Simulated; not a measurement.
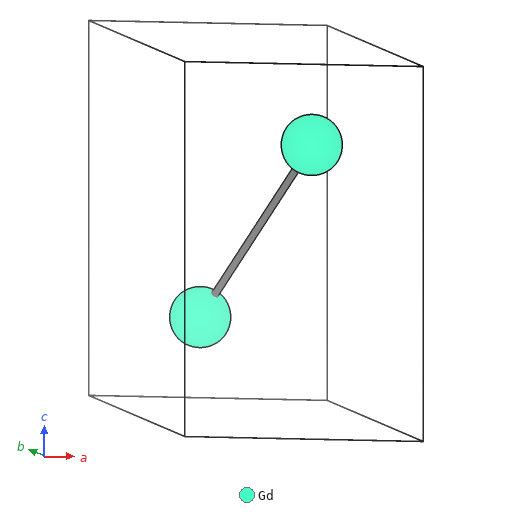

System: Gd, space group P6_3/mmc (No. 194). The picture shows the conventional cell.

Starting cell:
```yaml
crystal:
  lattice:
    - [3.63600, 0.00000, 0.00000]
    - [-1.81800, 3.14887, 0.00000]
    - [0.00000, 0.00000, 5.78260]
  atoms:
    - { symbol: Gd, position: [0.66667, 0.33333, 0.75000] }
    - { symbol: Gd, position: [0.33333, 0.66667, 0.25000] }
```

Calculation: all-electron LAPW DFT, collinear spins; energies at scaled volumes of the given cell, shape and fractions fixed, counted from the fit's minimum, third-order Birch-Murnaghan fit. Level: r2SCAN, collinear spin.

```json
{"setting": "k mesh", "value": "8×8×5"}
{"setting": "occupations", "value": "Fermi–Dirac"}
{"setting": "smearing width", "value": "0.05 eV"}
{"setting": "potentials", "value": "all electron LAPW, scalar relativistic"}
{"setting": "program settings", "value": "basis error eV/atom 0.001"}
```

Predict the energy, pressure and cell moment against volume. The volume takes the values 31.12, 31.78, 32.44, 33.10, 33.77, 34.43, 35.09 Å³/atom.

A third-order Birch–Murnaghan fit gives V0 = 33.85 Å³/atom, B0 = 38.4 GPa and B′ = 3.0. The energy is 29.49 meV/atom at volume 31.12 Å³/atom and 5.20 meV/atom at 35.09 Å³/atom; the lowest computed point is at volume 33.77 Å³/atom (0.03 meV/atom), in a single well. The pressure falls from 3.65 GPa at volume 31.12 Å³/atom to −1.30 GPa at 35.09 Å³/atom, and changes sign near 33.85 Å³/atom. The cell moment rises from 15.85 μB at volume 31.12 Å³/atom to 15.89 μB at 35.09 Å³/atom.

```csv
volume (Å³/atom),energy (meV/atom),pressure (GPa),cell moment (μB)
31.12,29.49,3.65,15.85
31.78,16.47,2.66,15.86
32.44,7.40,1.74,15.87
33.10,2.01,0.88,15.87
33.77,0.03,0.09,15.88
34.43,1.17,-0.64,15.88
35.09,5.20,-1.30,15.89
```

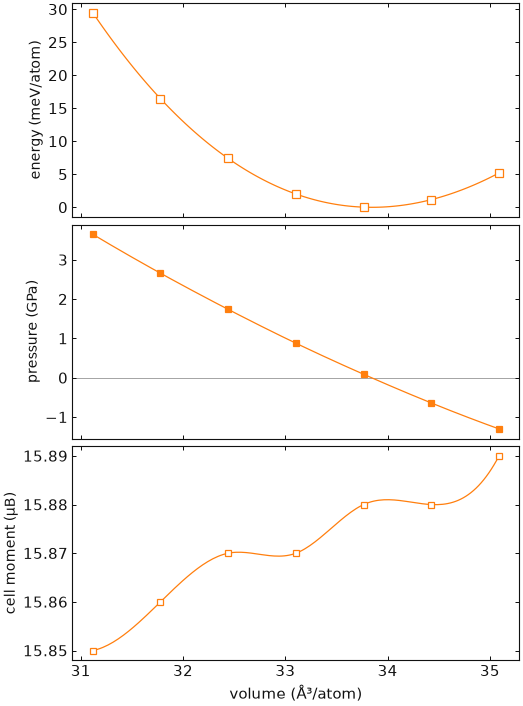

Keep in mind: shape and atomic fractions are frozen while scaling, which makes layered, chain and framework solids too stiff.

Timing: the r2SCAN equation of state behind this (2 atoms in its input) took 3.4 min of wall time on 2 threads of Arm Neoverse V2. The host was shared, and the program was a development build.
